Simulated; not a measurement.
## Run report: SnO2, single-point calculation

- system: SnO2 (P6₃/mmc, 6 atoms in the cell)
- method: DFT, PBEsol, dispersion d3bjatm, plane waves, PAW, PAW set soft_1, no spin polarisation

The structure derives from a Materials Project entry.

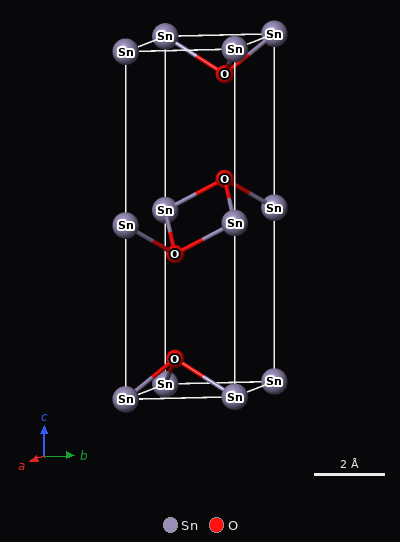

*The structure as given in the input (ball-and-stick view of the cell of the calculation, seen slightly off an axis).*

Near neighbours in the crystal (not all of them lie inside the picture): Sn has 6 O at 2.09 Å; O has 3 Sn at 2.09 Å.

**Input**
```yaml
crystal:
  lattice:
    - [3.1779466076, 0.0, 0.0]
    - [-1.5889733038, 2.752182494, 0.0]
    - [0.0, 0.0, 10.1224958542]
  atoms:
    - { symbol: Sn, position: [0.0, 0.0, 0.5] }
    - { symbol: Sn, position: [0.0, 0.0, 0.0] }
    - { symbol: O, position: [0.6666666667, 0.3333333333, 0.4004624364] }
    - { symbol: O, position: [0.6666666667, 0.3333333333, 0.0995375636] }
    - { symbol: O, position: [0.3333333333, 0.6666666667, 0.5995375636] }
    - { symbol: O, position: [0.3333333333, 0.6666666667, 0.9004624364] }
kpoints:
  mp_grid: { grid: [12, 12, 4] }
hamiltonian:
  xc: pbesol
  pseudopotentials: { kind: paw, paw: { folder: soft_1 } }
  dispersion: d3bjatm
scf:
  occupations: { method: gaussian, width: 0.15 }
  algorithm: direct_min
output:
  forces: true
  eigenvalues: true
  stress: true
```

Run on 4 threads of Intel Xeon (Sapphire Rapids), 32 GiB of memory available, shared host.

Command:
```bash
dft run input.yaml --threads 4 --pin off --max-ram 8192MiB --backend cpu --events-out ev --progress --plain --runs-dir out
```

**The program's output**
```
Warning: [file] the record states the generating functional pbe (its physics header spells it `PBE`), which answers neither for hamiltonian.xc's functional nor for the pbesol family's — results may be inconsistent (PPs are generated against a specific XC)
Warning: [file] the record states the generating functional pbe (its physics header spells it `PBE`), which answers neither for hamiltonian.xc's functional nor for the pbesol family's — results may be inconsistent (PPs are generated against a specific XC)
Engine: dft, x86_64-unknown-linux-gnu
Pseudopotentials: kind: paw
Pseudopotential: Sn, paw, valence charge 14, recommended cutoff 420 eV (normal), [file]
Pseudopotential: O, paw, valence charge 6, recommended cutoff 420 eV (normal), [file]
Functional definition: PBEsol
  exchange = pbesol_x
  correlation = pbesol_c
Crystal: 6 atoms, lattice volume = 88.534 Å³
Basis set: ecut = 420 eV, 1737 PW (Γ), exchange–correlation on 48×48×144 points (8 copies of the dense FFT grid, shifted against one another)
Bands: 32, of which v1, the nominal top of the filled ones, is band 26 counted from 1 (25 counted from 0)
Symmetry: 24 space group operations
Space group: P63/mmc (ITA 194), of the structure as read, at distance tolerance 4.5e-5 Å
k-points: 57 of 576
Non-local potential: Sn, projectors of the file, l = 0: 2, l = 1: 2, l = 2: 2, l = 3: 1
Non-local potential: O, projectors of the file, l = 0: 2, l = 1: 2, l = 2: 1
PAW form: soft (Blöchl's): semilocal exchange-correlation on the pseudo side does not see the compensation charge
PAW frozen core: Sn, regenerated for the run's functional, and the local potential with it (the file was generated under x = pbe(κ = 0.804, μ = 0.2195149727645171), c = pbe(β = 0.06672455060314922))
PAW frozen core: O, regenerated for the run's functional, and the local potential with it (the file was generated under x = pbe(κ = 0.804, μ = 0.2195149727645171), c = pbe(β = 0.06672455060314922))
PAW one-centre angular grid: Sn, 590 points (default); XC on 64 Gauss nodes
PAW one-centre angular grid: O, 110 points (default); XC on 64 Gauss nodes
Initial density: superposition of atomic densities (chi_scale 0.1, normalization cell, long waves kept (reshape's long-wave potential 0.13 eV rms))
Initial wavefunctions: pseudopotential atomic-orbital guess
Functional: x = pbesol(κ = 0.804, μ = 0.12345679012345678), c = pbesol(β = 0.046)
iter 1 solved again at ethr=4.79e-3 eV; its pass at ethr=1.00e-1 eV (dr2=2.49e0 eV) is discarded
SCF iter   1: F=—  HF=-14143.618844 eV  |F-HF|=—  |Δ(HF+E_count)|=         —  Δρ=5.73e-2  dr2=2.45e0  ethr=4.79e-3  ⟨swp⟩=2.9  Hψ=9026  notcnv=0
preconditioner: auto → Resta (q_TF=auto, 2.497 Å⁻¹)  ε∞=3.2  [insulator: Δε(μ)=2.422 eV  Ē_g=19.373 eV  σ=0.150 eV  W_gap=1.00  n_scr=26 (ndim 8)  ℏωp=28.5 eV  f_vac=0.149  D(μ)=0.00/eV (n_scr^D=0)  ε∞_Penn≈3.2]
SCF iter   2: F=—  HF=-14143.239735 eV  |F-HF|=—  |Δ(HF+E_count)|=   3.79e-1  Δρ=2.85e-2  dr2=6.10e-1  ethr=4.70e-3  ⟨swp⟩=5.0  Hψ=5844  notcnv=0  defer=7
iter 3 solved again at ethr=9.14e-5 eV; its pass at ethr=1.17e-3 eV (dr2=4.75e-2 eV) is discarded
SCF iter   3: F=—  HF=-14142.980396 eV  |F-HF|=—  |Δ(HF+E_count)|=   2.59e-1  Δρ=8.61e-3  dr2=4.92e-2  ethr=9.14e-5  ⟨swp⟩=2.8  Hψ=7754  notcnv=0  defer=25
SCF iter   4: F=—  HF=-14142.965620 eV  |F-HF|=—  |Δ(HF+E_count)|=   1.48e-2  Δρ=4.12e-4  dr2=1.35e-4  ethr=9.14e-5  ⟨swp⟩=2.3  Hψ=3537  notcnv=0  defer=3
SCF iter   5: F=—  HF=-14142.965785 eV  |F-HF|=—  |Δ(HF+E_count)|=   1.64e-4  Δρ=1.59e-4  dr2=2.08e-5  ethr=2.60e-7  ⟨swp⟩=4.9  Hψ=5180  notcnv=0
SCF iter   6: F=—  HF=-14142.965780 eV  |F-HF|=—  |Δ(HF+E_count)|=   4.36e-6  Δρ=5.33e-5  dr2=2.10e-6  ethr=4.00e-8  ⟨swp⟩=3.2  Hψ=3997  notcnv=0
SCF iter   7: F=-14142.965780 eV  HF=-14142.965780 eV  |F-HF|=2.10e-8  |Δ(HF+E_count)|=   6.76e-7  Δρ=4.32e-6  dr2=2.38e-8  ethr=4.03e-9  ⟨swp⟩=2.6  Hψ=3361  notcnv=0
the search or the solves at the SCF's close seem to have found levels that the self-consistency loop had missed (the run counts 2). By its estimate they hold under 1e-12 electrons; where the run keeps them, the occupations were computed again with them
SCF 1 converged in 7 iterations: F = -14142.965780 eV  dr2 = 2.38e-8
  Residual-converged pass: ⟨swp⟩=4.4  Hψ=5610  notcnv=0  max |occ|·‖R‖ = 6.6e-6 eV (tolerance 6.7e-6 eV)  dr2=3.35e-8  dr2_onsite=2.16e-9  max |Δocc| = 2.6e-27
  greatest PAW one-centre occupation: 0.996 electrons in one spin orbital (limit 2), on the Sn atom at site 0 (counted from 0), in its partial waves of l = 2
```

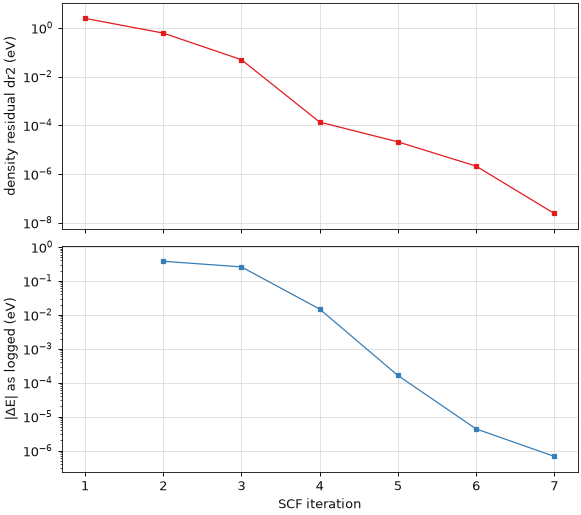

*Convergence of the self-consistent field: density residual dr2 and size of the energy change against the SCF iteration.*

The residual falls at every step.

```
SCF converged after 7 iterations
Stability not checked: this state was not tested for a lower state beside it, because a direct minimisation reached the state, and no test of it is asked (direct_minimisation; see scf.lower_state_search)
Free energy (F): -14142.965780 eV
Harris-Foulkes:  -14142.965780 eV  (|F-HF|=2.10e-8)
Internal energy: -14142.965780 eV  (E = F + TS)
E sigma→0 (E₀):  -14142.965780 eV
Fermi energy:    6.908897 eV
--- Per-component energies (eV) ---
  E_band       = -285.560553
  E_kinetic    = 1014.093162
  E_local      = -4714.008849  (includes V_loc(G=0)·N_el)
  E_nonlocal   = 505.211929
  E_hartree    = 2130.777530
  E_xc         = -530.881464
  E_vxc        = -522.592729  (∫ρ·V_xc dr)
  E_paw        = -9226.863938  (= ΣΔE_a)
  E_vpaw       = -829.820621  (= ΣTr[D̂ρ^β])
  E_aug_tail   = 0.003765  (compensation charges beyond the density's cutoff)
  E_ewald      = -3321.139465
  E_disp       = -0.869280  (pairwise vdW)
  E_core_change = 0.710831  (= ΣΔE_core)
  E_smearing   = -0.000000  (= −TS)
  E_closure    = -0.000000  (closes the sum)
  Σ components = -14142.965780   (vs F -14142.965780, Δ=0.00e0)
--- Forces (eV/Å), atoms counted from 1 ---
  atom   1  Sn    -0.00000000     0.00000000     0.00000000
  atom   2  Sn    -0.00000000    -0.00000000     0.00000000
  atom   3  O     -0.00000000    -0.00000000    -0.00222208
  atom   4  O      0.00000000    -0.00000000     0.00222208
  atom   5  O     -0.00000000     0.00000000     0.00222208
  atom   6  O     -0.00000000     0.00000000    -0.00222208
  max |Σ_I F_I| component: 1.85e-17 eV/Å
--- Stress (GPa, compression-positive) ---
        0.180089      -0.000000       0.000000
        0.000000       0.180089       0.000000
        0.000000       0.000000       0.164195
  P = ⅓ Tr σ = 0.1748 GPa (1.748 kbar)
--- Band table (eV; the first three rows and the last of 57) ---
  k-point 0: bands = ["-14.2486", "-14.2455", "-13.9758", "-13.9758", "-13.9757", "-13.9757", "-13.7335", "-13.7335", "-13.7333", "-13.7333", "-12.3585", "-12.3001", "-10.6040", "-10.5070", "1.7391", "2.2097", "4.3277", "4.3277", "4.3762", "4.3762", "4.4567", "4.8406", "4.8406", "4.8907", "4.8907", "5.4086", "7.9741", "8.9556", "11.2065", "11.6853", "16.6309", "16.7489"]
  k-point 1: bands = ["-14.2482", "-14.2460", "-13.9758", "-13.9758", "-13.9757", "-13.9757", "-13.7334", "-13.7334", "-13.7333", "-13.7333", "-12.3503", "-12.3091", "-10.5895", "-10.5209", "1.7971", "2.1258", "4.3343", "4.3343", "4.3685", "4.3685", "4.5940", "4.8485", "4.8485", "4.8839", "4.8839", "5.2566", "8.1325", "8.8168", "11.2845", "11.6202", "16.6585", "16.7422"]
  k-point 2: bands = ["-14.2471", "-14.2471", "-13.9757", "-13.9757", "-13.9757", "-13.9757", "-13.7334", "-13.7334", "-13.7334", "-13.7334", "-12.3301", "-12.3301", "-10.5548", "-10.5548", "1.9492", "1.9492", "4.3509", "4.3509", "4.3509", "4.3509", "4.8670", "4.8670", "4.8670", "4.8670", "4.9184", "4.9184", "8.4835", "8.4835", "11.4583", "11.4583", "16.7107", "16.7107"]
  k-point 56: bands = ["-14.4804", "-14.4804", "-14.4746", "-14.4746", "-13.7711", "-13.7711", "-13.7710", "-13.7710", "-13.7215", "-13.7215", "-9.8831", "-9.8831", "-9.8255", "-9.8255", "-0.9501", "-0.9501", "1.8697", "1.8697", "1.9222", "1.9222", "2.8623", "2.8623", "5.2037", "5.2037", "5.5864", "5.5864", "12.1696", "12.1696", "15.4722", "15.4722", "15.9176", "15.9176"]
```

**Summary**

```tsv
quantity	value
outcome	converged
space group (tolerance 0.01 Å)	P6₃/mmc (194)
electrons treated	52
free energy	−14142.9658 eV
Fermi energy	6.909 eV
gap on the k-point mesh	2.16 eV
pressure	0.17 GPa
largest force (length of the vector)	0.002 eV/Å
wall time	5.5 s (CPU time 20 s)
peak memory	0.72 GiB
```

Settings chosen away from the usual ones: hamiltonian.dispersion set to d3bjatm (from d3bj); scf.algorithm set to direct_min; scf.occupations.width set to 0.15 (from 0.02); basis.ecutwfc removed. Warnings of the run: the PAW datasets were made with another functional.
